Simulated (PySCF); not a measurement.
# 1-pentyne: NMR shifts and electronic excitations at several levels of theory, part 2 of 3

PySCF 2.14.0. Atoms count from 0. Earlier steps stand in the parts before.

## 6. NMR shieldings: PBE0/IGLO-III

What the job is given:

```
{"job": {"kind": "nmr", "xc": "PBE0", "basis": "IGLO-III", "pop": true}, "charge": 0, "multiplicity": 1}
C      3.017071     0.071786    -0.368433
C      1.837678    -0.198215    -0.424633
C      0.413068    -0.500428    -0.471262
C     -0.436389     0.408233     0.422363
C     -1.917307     0.081036     0.339931
H      4.063332     0.310524    -0.325812
H      0.063421    -0.424060    -1.516475
H      0.258846    -1.555132    -0.181342
H     -0.082975     0.316309     1.462402
H     -0.260399     1.457497     0.133826
H     -2.117007    -0.957870     0.648392
H     -2.510740     0.740327     0.990810
H     -2.297977     0.197871    -0.687557
```

With the program's defaults for keys left out, this is: GIAO PBE0/IGLO-III NMR shielding, non-relativistic, gas phase.

Output:

```text
coarse grid: 10392 points
cycle   1  E = -195.0659465757  dE =  3.575e-01  |g| = 4.103e-01  |ddm| = 2.250e+00
cycle   2  E = -195.0691803481  dE = -3.234e-03  |g| = 3.917e-01  |ddm| = 5.534e-01
cycle   3  E = -195.1093171628  dE = -4.014e-02  |g| = 3.622e-02  |ddm| = 2.803e-01
cycle   4  E = -195.1095018754  dE = -1.847e-04  |g| = 2.212e-02  |ddm| = 2.967e-02
cycle   5  E = -195.1096048231  dE = -1.029e-04  |g| = 8.716e-03  |ddm| = 1.346e-02
cycle   6  E = -195.1096202743  dE = -1.545e-05  |g| = 3.322e-03  |ddm| = 4.528e-03
cycle   7  E = -195.1096230675  dE = -2.793e-06  |g| = 2.510e-04  |ddm| = 1.722e-03
final grid: 99016 points
cycle   8  E = -195.1085007117  dE = -7.714e-05  |g| = 6.628e-03  |ddm| = 7.583e-02
cycle   9  E = -195.1084986036  dE =  2.108e-06  |g| = 7.107e-03  |ddm| = 8.673e-03
cycle  10  E = -195.1085111680  dE = -1.256e-05  |g| = 1.319e-03  |ddm| = 4.109e-03
cycle  11  E = -195.1085115191  dE = -3.511e-07  |g| = 6.055e-04  |ddm| = 7.666e-04
cycle  12  E = -195.1085116024  dE = -8.327e-08  |g| = 1.581e-04  |ddm| = 2.944e-04
cycle  13  E = -195.1085116086  dE = -6.238e-09  |g| = 1.877e-05  |ddm| = 1.048e-04
cycle  14  E = -195.1085116087  dE = -7.918e-11  |g| = 2.929e-06  |ddm| = 1.502e-05
converged SCF energy = -195.1085116087

GIAO shielding tensors (ppm)
atom      isotropic    diamagn.    paramagn.     s11        s22        s33       span
  0 C      110.834     269.510    -158.676     39.766     40.071    252.666    212.900
  1 C       94.317     251.572    -157.255     -9.645     -3.459    296.055    305.701
  2 C      159.693     249.998     -90.305    141.864    157.050    180.163     38.299
  3 C      156.185     248.163     -91.978    142.366    155.466    170.722     28.356
  4 C      167.636     245.552     -77.916    156.668    160.421    185.819     29.151
  5 H       29.696      30.780      -1.085     24.711     24.750     39.627     14.916
  6 H       29.260      30.232      -0.972     24.128     29.711     33.941      9.813
  7 H       29.252      30.179      -0.928     24.144     29.652     33.960      9.816
  8 H       29.779      30.946      -1.167     25.174     29.770     34.393      9.219
  9 H       29.784      30.986      -1.202     25.160     29.810     34.382      9.222
 10 H       30.602      29.028       1.574     26.684     28.779     36.343      9.659
 11 H       30.239      27.345       2.895     25.936     27.626     37.156     11.219
 12 H       30.600      29.047       1.552     26.684     28.771     36.343      9.659
```

It took 24 s on 1 thread of Arm Neoverse V1, shared host; peak memory 1 GiB.

In short: δ C1 89.5, C0 72.9, C3 27.6, C2 24.1, H6 2.12, H5 1.68 ppm (means over like atoms).

## 7. Nuclear shieldings: PBE0/pcSseg-0

The job, as its differences from that of step 6:

```diff
@@ -1,2 +1,2 @@
-{"job": {"kind": "nmr", "xc": "PBE0", "basis": "IGLO-III", "pop": true}, "charge": 0, "multiplicity": 1}
+{"job": {"kind": "nmr", "xc": "PBE0", "basis": "pcSseg-0", "pop": true}, "charge": 0, "multiplicity": 1}
 C      3.017071     0.071786    -0.368433
```

With the program's defaults for keys left out, this is: GIAO PBE0/pcSseg-0 NMR shielding, non-relativistic, gas phase.

Output:

```text
coarse grid: 10392 points
cycle   1  E = -194.6107863725  dE =  3.146e-01  |g| = 2.532e-01  |ddm| = 3.431e+00
cycle   2  E = -194.6160805234  dE = -5.294e-03  |g| = 2.271e-01  |ddm| = 5.751e-01
cycle   3  E = -194.6290045802  dE = -1.292e-02  |g| = 4.699e-02  |ddm| = 2.458e-01
cycle   4  E = -194.6292933270  dE = -2.887e-04  |g| = 3.356e-02  |ddm| = 7.908e-02
cycle   5  E = -194.6295613224  dE = -2.680e-04  |g| = 7.412e-03  |ddm| = 3.278e-02
cycle   6  E = -194.6295757928  dE = -1.447e-05  |g| = 5.386e-04  |ddm| = 8.670e-03
cycle   7  E = -194.6295758753  dE = -8.248e-08  |g| = 1.411e-04  |ddm| = 8.543e-04
final grid: 99016 points
cycle   8  E = -194.6048993405  dE = -1.711e-05  |g| = 4.365e-03  |ddm| = 2.141e-02
cycle   9  E = -194.6048990988  dE =  2.417e-07  |g| = 4.537e-03  |ddm| = 9.636e-03
cycle  10  E = -194.6049042491  dE = -5.150e-06  |g| = 7.922e-04  |ddm| = 5.037e-03
cycle  11  E = -194.6049043979  dE = -1.487e-07  |g| = 2.215e-04  |ddm| = 8.219e-04
cycle  12  E = -194.6049044098  dE = -1.190e-08  |g| = 5.168e-05  |ddm| = 3.021e-04
cycle  13  E = -194.6049044105  dE = -7.022e-10  |g| = 5.418e-06  |ddm| = 6.607e-05
converged SCF energy = -194.6049044105

GIAO shielding tensors (ppm)
atom      isotropic    diamagn.    paramagn.     s11        s22        s33       span
  0 C      113.063     270.066    -157.003     41.770     42.541    254.880    213.111
  1 C      103.397     279.786    -176.389      3.445      9.195    297.553    294.108
  2 C      171.430     241.373     -69.944    153.403    168.894    191.992     38.589
  3 C      169.039     244.409     -75.370    154.435    167.987    184.694     30.259
  4 C      176.015     245.106     -69.091    165.004    169.083    193.958     28.954
  5 H       30.812      29.554       1.257     26.254     26.338     39.844     13.590
  6 H       30.973      28.429       2.544     25.591     31.443     35.886     10.294
  7 H       30.964      28.425       2.539     25.608     31.385     35.900     10.293
  8 H       31.373      30.686       0.687     26.393     31.301     36.425     10.032
  9 H       31.381      30.686       0.695     26.381     31.344     36.417     10.035
 10 H       31.900      28.518       3.382     27.749     30.111     37.840     10.092
 11 H       31.611      28.660       2.951     27.053     28.779     39.002     11.950
 12 H       31.895      28.511       3.384     27.744     30.107     37.835     10.091
```

Wall time 3.5 s (1 thread of Arm Neoverse V1, shared host); peak memory 0.4 GiB.

Key values: δ C1 90.1, C0 80.5, C3 24.5, C2 22.1, H5 2.02, H6 1.86 ppm (means over like atoms).

## 8. TDDFT and polarisability: HF/def2-SVPD

The job, as its differences from that of step 7:

```diff
@@ -1,2 +1,2 @@
-{"job": {"kind": "nmr", "xc": "PBE0", "basis": "pcSseg-0", "pop": true}, "charge": 0, "multiplicity": 1}
+{"job": {"kind": "uv", "xc": "HF", "basis": "def2-SVPD", "ip": true}, "charge": 0, "multiplicity": 1}
 C      3.017071     0.071786    -0.368433
```

Level: TDDFT HF/def2-SVPD, vertical, gas phase, core orbitals frozen in the response.

Output:

```text
final grid: 99016 points
cycle   1  E = -193.7395660383  dE =  7.821e-01  |g| = 3.953e-01  |ddm| = 5.362e+00
cycle   2  E = -193.7935515331  dE = -5.399e-02  |g| = 1.373e-01  |ddm| = 1.283e+00
cycle   3  E = -193.7983748615  dE = -4.823e-03  |g| = 6.918e-02  |ddm| = 7.297e-01
cycle   4  E = -193.7997235452  dE = -1.349e-03  |g| = 1.613e-02  |ddm| = 1.857e-01
cycle   5  E = -193.7997891067  dE = -6.556e-05  |g| = 2.934e-03  |ddm| = 5.762e-02
cycle   6  E = -193.7997925571  dE = -3.450e-06  |g| = 5.882e-04  |ddm| = 1.430e-02
cycle   7  E = -193.7997927505  dE = -1.934e-07  |g| = 1.860e-04  |ddm| = 2.471e-03
cycle   8  E = -193.7997927700  dE = -1.945e-08  |g| = 5.812e-05  |ddm| = 6.741e-04
cycle   9  E = -193.7997927733  dE = -3.363e-09  |g| = 2.629e-05  |ddm| = 2.182e-04
cycle  10  E = -193.7997927744  dE = -1.040e-09  |g| = 1.407e-05  |ddm| = 8.327e-05
cycle  11  E = -193.7997927748  dE = -4.051e-10  |g| = 4.106e-06  |ddm| = 6.679e-05
converged SCF energy = -193.7997927748

Static polarisability (au): isotropic 58.049, principal 47.058 49.842 77.249

Singlet excitations
state   eV       nm        f      main configurations
  1   6.0823    203.8   0.00001   H->L+5 0.24, H->L+8 0.21, H-1->L+6 0.20
  2   6.6051    187.7   0.00087   H->L+6 0.24, H-1->L+5 0.22, H-1->L+8 0.19
  3   6.6094    187.6   0.00045   H-1->L+6 0.28, H->L+5 0.20, H->L+8 0.16
  4   8.0795    153.5   0.05588   H->L 0.58, H->L+1 0.31
  5   8.1307    152.5   0.06882   H-1->L 0.58, H-1->L+1 0.32
  6   9.1287    135.8   0.00182   H->L+3 0.47, H->L+1 0.20, H->L+2 0.17
  7   9.1803    135.1   0.00932   H-1->L+3 0.50, H-1->L+1 0.20, H-1->L+2 0.14
  8   9.8446    125.9   0.05249   H->L+2 0.52, H->L+3 0.18
  9   9.8833    125.4   0.18807   H-1->L+2 0.54, H-1->L+3 0.14
 10   9.9414    124.7   0.14882   H-1->L 0.21, H-1->L+5 0.19, H-1->L+1 0.19

Triplet excitations (Tamm-Dancoff, eV): 4.6653 5.6044 5.6079 6.4480
Vertical ionisation energy (delta-SCF) = 8.8611 eV
```

Wall time 7.1 s (1 thread of Arm Neoverse V1, shared host); peak memory 0.66 GiB.

The orbitals next to the gap, with their largest atomic shares:

```tsv
orbital	eV	atoms
HOMO−3	-13.52	C3 26 %, C4 23 %, C2 12 %
HOMO−2	-13.11	C3 28 %, C4 18 %, H9 12 %
HOMO−1	-10.41	C0 41 %, C1 40 %, C2 7 %
HOMO	-10.40	C0 42 %, C1 40 %, C2 8 %
LUMO	2.68	C0 18 %, C4 17 %, C2 11 %
LUMO+1	3.08	C0 34 %, C4 19 %, H5 12 %
LUMO+2	3.58	H7 15 %, H6 15 %, C2 15 %
```

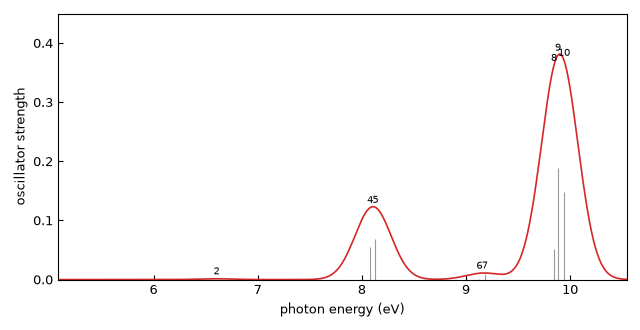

Absorption spectrum from the 10 singlet states computed; above the last one it falls off for lack of states. Lines are broadened to a width of 0.40 eV (Gaussian).

Ground-state properties from the same run:

```tsv
property	computed	measured
dipole moment (D)	0.82	0.85
polarisability (Å³)	8.60	–
HOMO–LUMO gap (eV)	13.08	–
−ε(HOMO) (eV)	10.40	–
```

Measured: gas; NIST CCCBDB Release 22 (SRD 101), experimental dipoles.

## 9. Excited states and response: LDA/def2-SVPD

The job, as its differences from that of step 8:

```diff
@@ -1,2 +1,2 @@
-{"job": {"kind": "uv", "xc": "HF", "basis": "def2-SVPD", "ip": true}, "charge": 0, "multiplicity": 1}
+{"job": {"kind": "uv", "xc": "LDA", "basis": "def2-SVPD", "ip": true}, "charge": 0, "multiplicity": 1}
 C      3.017071     0.071786    -0.368433
```

With the program's defaults for keys left out, this is: TDDFT LDA/def2-SVPD, vertical, gas phase, core orbitals frozen in the response.

Output:

```text
coarse grid: 10392 points
cycle   1  E = -193.1500860941  dE =  2.099e-01  |g| = 5.614e-01  |ddm| = 9.858e+00
cycle   2  E = -193.0548975157  dE =  9.519e-02  |g| = 8.080e-01  |ddm| = 3.026e+00
cycle   3  E = -193.2390545796  dE = -1.842e-01  |g| = 1.011e-01  |ddm| = 1.473e+00
cycle   4  E = -193.2396697794  dE = -6.152e-04  |g| = 8.935e-02  |ddm| = 2.619e-01
cycle   5  E = -193.2415865060  dE = -1.917e-03  |g| = 2.705e-02  |ddm| = 1.078e-01
cycle   6  E = -193.2417720884  dE = -1.856e-04  |g| = 4.283e-03  |ddm| = 5.027e-02
cycle   7  E = -193.2417771206  dE = -5.032e-06  |g| = 6.338e-04  |ddm| = 1.022e-02
final grid: 99016 points
cycle   8  E = -193.3002042572  dE = -4.540e-05  |g| = 3.293e-03  |ddm| = 1.485e-01
cycle   9  E = -193.3002002646  dE =  3.993e-06  |g| = 5.135e-03  |ddm| = 1.150e-02
cycle  10  E = -193.3002068500  dE = -6.585e-06  |g| = 8.994e-04  |ddm| = 6.867e-03
cycle  11  E = -193.3002069827  dE = -1.327e-07  |g| = 5.414e-04  |ddm| = 1.932e-03
cycle  12  E = -193.3002070565  dE = -7.383e-08  |g| = 1.155e-04  |ddm| = 7.590e-04
cycle  13  E = -193.3002070602  dE = -3.645e-09  |g| = 2.321e-05  |ddm| = 2.469e-04
cycle  14  E = -193.3002070603  dE = -1.306e-10  |g| = 5.399e-06  |ddm| = 7.175e-05
converged SCF energy = -193.3002070603

Static polarisability (au): isotropic 63.759, principal 50.455 54.216 86.604

Singlet excitations
state   eV       nm        f      main configurations
  1   6.3704    194.6   0.00046   H->L 0.94
  2   6.5402    189.6   0.01495   H-1->L 0.76, H-1->L+2 0.16, H->L+1 0.08
  3   6.6993    185.1   0.00055   H-1->L+1 0.62, H->L+2 0.36
  4   6.9162    179.3   0.00532   H->L+2 0.63, H-1->L+1 0.32
  5   6.9241    179.1   0.00094   H-1->L+2 0.55, H->L+1 0.43
  6   7.2948    170.0   0.02262   H->L+3 1.00
  7   7.3528    168.6   0.03030   H-1->L+3 1.00
  8   7.5394    164.4   0.01609   H->L+4 1.00
  9   7.5970    163.2   0.03648   H-1->L+4 0.98
 10   7.8815    157.3   0.00275   H-2->L 0.98

Triplet excitations (Tamm-Dancoff, eV): 5.5752 6.0399 6.0755 6.4479
Vertical ionisation energy (delta-SCF) = 9.9686 eV
```

It took 59 s on 1 thread of Arm Neoverse V1, shared host; peak memory 0.45 GiB.

This run: HOMO -6.57 eV, LUMO -0.25 eV; lowest singlet 6.37 eV.

## 10. TDDFT and polarisability: PBE/def2-SVPD

The job, as its differences from that of step 9:

```diff
@@ -1,2 +1,2 @@
-{"job": {"kind": "uv", "xc": "LDA", "basis": "def2-SVPD", "ip": true}, "charge": 0, "multiplicity": 1}
+{"job": {"kind": "uv", "xc": "PBE", "basis": "def2-SVPD", "ip": true}, "charge": 0, "multiplicity": 1}
 C      3.017071     0.071786    -0.368433
```

Level: TDDFT PBE/def2-SVPD, vertical, gas phase, core orbitals frozen in the response.

Output:

```text
coarse grid: 10392 points
cycle   1  E = -194.7454290779  dE =  2.177e-01  |g| = 5.314e-01  |ddm| = 9.059e+00
cycle   2  E = -194.6698743054  dE =  7.555e-02  |g| = 7.391e-01  |ddm| = 2.912e+00
cycle   3  E = -194.8269955000  dE = -1.571e-01  |g| = 8.450e-02  |ddm| = 1.477e+00
cycle   4  E = -194.8274090943  dE = -4.136e-04  |g| = 7.435e-02  |ddm| = 2.148e-01
cycle   5  E = -194.8287201083  dE = -1.311e-03  |g| = 2.457e-02  |ddm| = 9.545e-02
cycle   6  E = -194.8288729386  dE = -1.528e-04  |g| = 4.019e-03  |ddm| = 4.178e-02
cycle   7  E = -194.8288774234  dE = -4.485e-06  |g| = 5.506e-04  |ddm| = 9.326e-03
final grid: 99016 points
cycle   8  E = -194.8717747991  dE = -3.214e-05  |g| = 1.089e-02  |ddm| = 1.905e-01
cycle   9  E = -194.8717314398  dE =  4.336e-05  |g| = 1.664e-02  |ddm| = 3.868e-02
cycle  10  E = -194.8718040229  dE = -7.258e-05  |g| = 3.574e-03  |ddm| = 2.264e-02
cycle  11  E = -194.8718073368  dE = -3.314e-06  |g| = 7.627e-04  |ddm| = 4.541e-03
cycle  12  E = -194.8718074832  dE = -1.464e-07  |g| = 1.358e-04  |ddm| = 1.502e-03
cycle  13  E = -194.8718074881  dE = -4.927e-09  |g| = 1.845e-05  |ddm| = 3.229e-04
cycle  14  E = -194.8718074882  dE = -7.191e-11  |g| = 7.818e-06  |ddm| = 6.152e-05
converged SCF energy = -194.8718074882

Static polarisability (au): isotropic 62.834, principal 49.697 53.382 85.423

Singlet excitations
state   eV       nm        f      main configurations
  1   6.3585    195.0   0.00085   H->L 0.98
  2   6.4665    191.7   0.01317   H-1->L 0.85, H-1->L+2 0.09
  3   6.7032    185.0   0.00030   H-1->L+1 0.67, H->L+2 0.32
  4   6.8649    180.6   0.00424   H->L+2 0.67, H-1->L+1 0.30
  5   6.8662    180.6   0.00017   H-1->L+2 0.55, H->L+1 0.44
  6   7.1858    172.5   0.02206   H->L+3 1.00
  7   7.2236    171.6   0.02856   H-1->L+3 0.99
  8   7.4185    167.1   0.01332   H->L+4 1.00
  9   7.4628    166.1   0.02954   H-1->L+4 0.98
 10   7.8111    158.7   0.00132   H->L+5 0.99

Triplet excitations (Tamm-Dancoff, eV): 5.3688 5.8122 5.8305 6.3871
Vertical ionisation energy (delta-SCF) = 9.7633 eV
```

Wall time 82 s (1 thread of Arm Neoverse V1, shared host); peak memory 0.49 GiB.

Key values: HOMO -6.41 eV, LUMO -0.09 eV; lowest singlet 6.36 eV.

## 11. Excited states and response: B3LYP/def2-SVPD

The job, as its differences from that of step 10:

```diff
@@ -1,2 +1,2 @@
-{"job": {"kind": "uv", "xc": "PBE", "basis": "def2-SVPD", "ip": true}, "charge": 0, "multiplicity": 1}
+{"job": {"kind": "uv", "xc": "B3LYP", "basis": "def2-SVPD", "ip": true}, "charge": 0, "multiplicity": 1}
 C      3.017071     0.071786    -0.368433
```

Method: TDDFT B3LYP/def2-SVPD, vertical, gas phase, core orbitals frozen in the response.

Output:

```text
coarse grid: 10392 points
cycle   1  E = -195.0633814507  dE =  2.998e-01  |g| = 4.060e-01  |ddm| = 9.273e+00
cycle   2  E = -195.0592033043  dE =  4.178e-03  |g| = 4.268e-01  |ddm| = 2.386e+00
cycle   3  E = -195.1105061871  dE = -5.130e-02  |g| = 3.637e-02  |ddm| = 8.157e-01
cycle   4  E = -195.1107471869  dE = -2.410e-04  |g| = 1.898e-02  |ddm| = 1.098e-01
cycle   5  E = -195.1108393519  dE = -9.217e-05  |g| = 4.704e-03  |ddm| = 4.220e-02
cycle   6  E = -195.1108414462  dE = -2.094e-06  |g| = 3.656e-03  |ddm| = 1.000e-02
cycle   7  E = -195.1108449163  dE = -3.470e-06  |g| = 2.364e-04  |ddm| = 4.738e-03
final grid: 99016 points
cycle   8  E = -195.1526537234  dE = -3.303e-05  |g| = 4.331e-03  |ddm| = 1.187e-01
cycle   9  E = -195.1526515539  dE =  2.169e-06  |g| = 5.208e-03  |ddm| = 1.498e-02
cycle  10  E = -195.1526587331  dE = -7.179e-06  |g| = 7.536e-04  |ddm| = 7.281e-03
cycle  11  E = -195.1526588646  dE = -1.315e-07  |g| = 2.832e-04  |ddm| = 1.261e-03
cycle  12  E = -195.1526588828  dE = -1.820e-08  |g| = 9.123e-05  |ddm| = 5.300e-04
cycle  13  E = -195.1526588850  dE = -2.214e-09  |g| = 9.757e-06  |ddm| = 1.831e-04
cycle  14  E = -195.1526588850  dE = -2.331e-11  |g| = 2.029e-06  |ddm| = 3.327e-05
converged SCF energy = -195.1526588850

Static polarisability (au): isotropic 61.449, principal 49.009 52.386 82.952

Singlet excitations
state   eV       nm        f      main configurations
  1   6.5281    189.9   0.00006   H->L+2 0.44, H->L 0.33, H-1->L+1 0.18
  2   6.7079    184.8   0.00636   H->L+1 0.41, H-1->L 0.31, H-1->L+2 0.25
  3   6.7409    183.9   0.00008   H-1->L+1 0.79, H->L 0.12
  4   7.1015    174.6   0.01629   H->L 0.45, H->L+2 0.25, H->L+3 0.20
  5   7.1030    174.6   0.01965   H-1->L 0.56, H-1->L+2 0.14, H-1->L+3 0.14
  6   7.6642    161.8   0.02221   H->L+3 0.74, H->L+2 0.14
  7   7.6792    161.5   0.03066   H-1->L+3 0.80, H-1->L+2 0.10
  8   7.9574    155.8   0.01085   H->L+4 0.87
  9   7.9844    155.3   0.02176   H-1->L+4 0.84
 10   8.1710    151.7   0.00383   H->L+5 0.86, H->L+4 0.09

Triplet excitations (Tamm-Dancoff, eV): 5.3769 5.8539 5.8623 6.5598
Vertical ionisation energy (delta-SCF) = 9.9630 eV
```

It took 57 s on 1 thread of Arm Neoverse V1, shared host; peak memory 0.72 GiB.

Key values: HOMO -7.41 eV, LUMO 0.37 eV; lowest singlet 6.53 eV.

[end of part 2 of 3]
